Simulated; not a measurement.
**HfIr$_{3}$ (charge +0.1): single-point calculation**

- system: HfIr$_{3}$ (4 atoms in the cell, total charge +0.1)
- method: DFT PBE, scalar-relativistic, plane waves, PAW, no spin polarisation

The structure derives from an entry of the Crystallography Open Database.

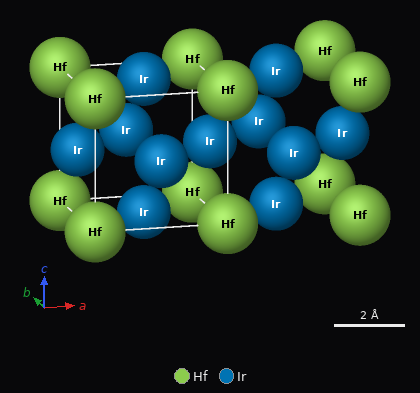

*The structure (spheres-only view of the cell of the calculation, repeated 2 × 1 × 1, seen slightly off an axis).*

**Results in brief**

```tsv
quantity	value
outcome	converged
space group (tolerance 0.01 Å)	Pm-3m (221)
electrons treated	76.900
free energy	−51532.7979 eV
Fermi energy	24.793 eV
gap on the k-point mesh	none (metallic)
pressure	10.41 GPa
largest force (length of the vector)	under 0.001 eV/Å
hardware	1 thread of Arm Neoverse N1, 98 GiB of memory available, shared host
wall time	44 s
peak memory	0.4 GiB
```

**Notes**

Spin–orbit coupling is left out, which matters for Hf and Ir.

**Input**
```yaml
crystal:
  lattice:
    - [3.926, 0.0, 0.0]
    - [0.0, 3.926, 0.0]
    - [0.0, 0.0, 3.926]
  atoms:
    - { symbol: Hf, position: [0.0, 0.0, 0.0] }
    - { symbol: Ir, position: [0.0, 0.5, 0.5] }
    - { symbol: Ir, position: [0.5, 0.0, 0.5] }
    - { symbol: Ir, position: [0.5, 0.5, 0.0] }
total_charge: 0.1
basis:
  ecutwfc: 420
  fft_grid_basis: typed
kpoints:
  mp_grid: { grid: [10, 10, 10] }
hamiltonian:
  xc: pbe
  pseudopotentials: { kind: paw }
scf:
  occupations: { method: gaussian, width: 0.05 }
output:
  forces: true
  stress: true
  eigenvalues: true
  bader: true
  write_density: true
  volumetric_format: npy
```

Run as:
```bash
dft run input.yaml --threads 1 --pin off --max-ram 2560MiB --backend cpu --events-out ev --progress --plain --runs-dir out
```

**The program's output**
```
Engine: dft, aarch64-unknown-linux-gnu
Pseudopotentials: kind: paw
Pseudopotential: Hf, paw, valence charge 26, recommended cutoff 420 eV (normal), Hf.paw
Pseudopotential: Ir, paw, valence charge 17, recommended cutoff 420 eV (normal), Ir.paw
Functional definition: PBE
  parameter kappa = 0.804
  parameter beta = 0.06672455060314922
  exchange = pbe_x(kappa = kappa, mu = beta*pi^2/3)
  correlation = pbe_c(beta = beta)
Crystal: 4 atoms, lattice volume = 60.513 Å³
Basis set: ecut = 420 eV, 1213 PW (Γ), exchange–correlation on 54×54×54 points (8 copies of the dense FFT grid, shifted against one another)
Bands: 47, of which v1, the nominal top of the filled ones, is band 38 counted from 1 (37 counted from 0)
Symmetry: 48 space group operations
Space group: Pm-3m (ITA 221), of the structure as read, at distance tolerance 3.9e-5 Å
k-points: 56 of 1000
Non-local potential: Hf, projectors of the file, l = 0: 3, l = 1: 2, l = 2: 2, l = 3: 3
Non-local potential: Ir, projectors of the file, l = 0: 3, l = 1: 2, l = 2: 2, l = 3: 1
PAW form: soft (Blöchl's): semilocal exchange-correlation on the pseudo side does not see the compensation charge
PAW one-centre angular grid: Hf, 590 points (default); XC on 64 Gauss nodes
PAW one-centre angular grid: Ir, 590 points (default); XC on 64 Gauss nodes
Initial density: superposition of atomic densities (neutral atoms scaled as one to the charged cell's electrons: chi_scale 0, normalization atom), corrected by the library's trained network
Initial wavefunctions: pseudopotential atomic-orbital guess
Functional: x = pbe(κ = 0.804, μ = 0.2195149727645171), c = pbe(β = 0.06672455060314922)
SCF iter   1: F=—  HF=-51532.807214 eV  |F-HF|=—  |Δ(HF+E_count)|=         —  Δρ=8.32e-3  dr2=3.30e-2  ethr=1.77e-3  ⟨swp⟩=5.2  Hψ=7933  notcnv=0  defer=37
preconditioner: auto → Kerker (q_TF=auto, 2.839 Å⁻¹)  [metal: Δε(μ)=0.040 eV  Ē_g=12.675 eV  σ=0.050 eV  W_gap=0.42  n_scr=26 (ndim 8)  ℏωp=34.1 eV  f_vac=0.000  D(μ)=2.62/eV (n_scr^D=26)]
SCF iter   2: F=—  HF=-51532.801379 eV  |F-HF|=—  |Δ(HF+E_count)|=   5.83e-3  Δρ=4.14e-3  dr2=1.06e-2  ethr=4.30e-5  ⟨swp⟩=2.0  Hψ=4497  notcnv=0  defer=97
SCF iter   3: F=—  HF=-51532.798857 eV  |F-HF|=—  |Δ(HF+E_count)|=   2.52e-3  Δρ=1.51e-3  dr2=2.60e-3  ethr=1.38e-5  ⟨swp⟩=2.1  Hψ=3991  notcnv=0  defer=97
SCF iter   4: F=—  HF=-51532.797849 eV  |F-HF|=—  |Δ(HF+E_count)|=   1.01e-3  Δρ=7.83e-4  dr2=5.16e-4  ethr=3.38e-6  ⟨swp⟩=2.0  Hψ=4370  notcnv=0  defer=97
SCF iter   5: F=—  HF=-51532.797870 eV  |F-HF|=—  |Δ(HF+E_count)|=   2.10e-5  Δρ=1.50e-4  dr2=1.41e-5  ethr=6.71e-7  ⟨swp⟩=2.0  Hψ=4382  notcnv=0  defer=97
SCF iter   6: F=—  HF=-51532.797919 eV  |F-HF|=—  |Δ(HF+E_count)|=   4.81e-5  Δρ=3.33e-5  dr2=9.86e-7  ethr=1.84e-8  ⟨swp⟩=2.0  Hψ=4387  notcnv=0  defer=97
SCF iter   7: F=—  HF=-51532.797919 eV  |F-HF|=—  |Δ(HF+E_count)|=   3.15e-8  Δρ=1.10e-5  dr2=1.02e-7  ethr=1.28e-9  ⟨swp⟩=2.0  Hψ=4333  notcnv=0  defer=97
SCF iter   8: F=-51532.797919 eV  HF=-51532.797919 eV  |F-HF|=2.42e-9  |Δ(HF+E_count)|=   1.83e-8  Δρ=2.63e-6  dr2=4.21e-9  ethr=1.30e-10  ⟨swp⟩=8.1  Hψ=8973  notcnv=0
SCF 1 converged in 8 iterations: F = -51532.797919 eV  dr2 = 4.21e-9
  greatest PAW one-centre occupation: 1.000 electrons in one spin orbital (limit 2), on the Ir atom at site 2 (counted from 0), in its partial waves of l = 0
SCF converged after 8 iterations
Free energy (F): -51532.797919 eV
Harris-Foulkes:  -51532.797919 eV  (|F-HF|=2.42e-9)
Internal energy: -51532.794488 eV  (E = F + TS)
E sigma→0 (E₀):  -51532.796203 eV
Entropy (-TS):   -0.003430 eV (-0.858 meV/atom)
Fermi energy:    24.792953 eV
--- Per-component energies (eV) ---
  E_band       = -77.155498
  E_kinetic    = 2295.520405
  E_local      = -7865.302435  (includes V_loc(G=0)·N_el)
  E_nonlocal   = -1025.241973
  E_hartree    = 3481.450155
  E_xc         = -1106.142712
  E_vxc        = -1169.402402  (∫ρ·V_xc dr)
  E_paw        = -34598.973397  (= ΣΔE_a)
  E_vpaw       = 724.371493  (= ΣTr[D̂ρ^β])
  E_aug_tail   = 0.000182  (compensation charges beyond the density's cutoff)
  E_ewald      = -12714.104712
  E_smearing   = -0.003430  (= −TS)
  E_closure    = 0.000000  (closes the sum)
  E_deformation_potential = 3.307262  (in the stress; not in F)
  Σ components = -51532.797919   (vs F -51532.797919, Δ=0.00e0)
--- Forces (eV/Å), atoms counted from 1 ---
  atom   1  Hf     0.00000000     0.00000000    -0.00000000
  atom   2  Ir     0.00000000    -0.00000000     0.00000000
  atom   3  Ir     0.00000000    -0.00000000     0.00000000
  atom   4  Ir     0.00000000     0.00000000     0.00000000
  max |Σ_I F_I| component: 9.22e-29 eV/Å
--- Stress (GPa, compression-positive) ---
       10.410936       0.000000       0.000000
        0.000000      10.410936       0.000000
        0.000000       0.000000      10.410936
  P = ⅓ Tr σ = 10.4109 GPa (104.109 kbar)
--- Band table (eV; the first three rows and the last of 56) ---
  k-point 0: bands = ["-67.1121", "-67.0637", "-67.0637", "-36.2666", "-24.2054", "-24.2054", "-24.2054", "-23.9213", "-23.9213", "-23.9213", "-23.7827", "-23.7827", "-23.7827", "-5.0114", "-5.0114", "-5.0114", "13.8034", "13.8034", "13.8034", "13.8090", "13.8090", "13.8090", "13.8132", "15.3110", "18.4392", "18.4750", "18.4750", "19.0731", "19.0731", "19.0731", "22.5590", "22.5590", "22.5590", "24.8334", "24.8334", "26.1700", "26.7578", "26.7578", "26.7578", "27.7840", "27.7840", "27.7840", "29.6754", "29.6754", "31.6370", "31.6370", "31.6370"]
  k-point 1: bands = ["-67.1110", "-67.0647", "-67.0636", "-36.2667", "-24.1995", "-24.1995", "-24.1954", "-23.9230", "-23.9230", "-23.9218", "-23.7934", "-23.7869", "-23.7869", "-5.0209", "-5.0132", "-5.0132", "13.8017", "13.8028", "13.8028", "13.8069", "13.8089", "13.8089", "13.8123", "15.4613", "18.5194", "18.5697", "18.5965", "19.1325", "19.1727", "19.1727", "22.4562", "22.6251", "22.6251", "24.7013", "24.8514", "25.9779", "25.9779", "26.0211", "26.7583", "27.0462", "28.2454", "28.2454", "29.5697", "29.7480", "31.6077", "31.6449", "31.6449"]
  k-point 2: bands = ["-67.1080", "-67.0677", "-67.0636", "-36.2668", "-24.1830", "-24.1830", "-24.1663", "-23.9286", "-23.9286", "-23.9232", "-23.8243", "-23.7980", "-23.7980", "-5.0456", "-5.0180", "-5.0180", "13.7975", "13.8014", "13.8014", "13.8017", "13.8086", "13.8086", "13.8098", "15.8997", "18.6947", "18.8694", "18.9470", "19.3055", "19.4683", "19.4683", "22.1717", "22.8026", "22.8026", "24.3272", "24.8258", "24.8258", "24.8819", "25.5944", "25.6199", "26.7596", "28.2694", "28.2694", "29.2865", "29.4831", "31.5388", "32.1178", "32.1178"]
  k-point 55: bands = ["-67.0796", "-67.0796", "-67.0796", "-36.2641", "-24.3585", "-24.1463", "-24.1463", "-24.1463", "-23.8225", "-23.8225", "-23.7750", "-23.7750", "-23.7750", "-5.0457", "-5.0457", "-5.0457", "13.8033", "13.8033", "13.8033", "13.8079", "13.8079", "13.8079", "13.8086", "18.1884", "18.1884", "18.1884", "18.7156", "21.7060", "21.7060", "21.7060", "22.4894", "22.4894", "22.4894", "23.1613", "23.1613", "24.7301", "25.6948", "25.6948", "25.6948", "26.2185", "26.2185", "26.2185", "28.8101", "28.8101", "28.8102", "30.6131", "30.6131"]
--- Bader charges: 4 sites ---
  site symbol  charge [e]  shift [e]
     0     Hf      1.7928     0.0014
     1     Ir     -0.5642     0.0005
     2     Ir     -0.5643     0.0005
     3     Ir     -0.5643     0.0005
  estimated error of the sums over rays = 2.8e-4 e
```

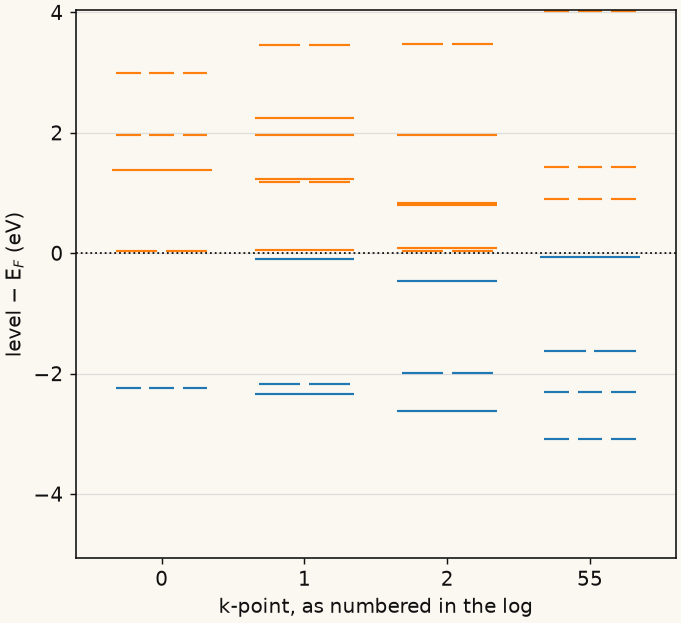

*Kohn–Sham levels near the Fermi level (dotted) at the few k-points that the log prints; levels within 0.02 eV of each other stand side by side.*

The system is metallic on the full mesh.
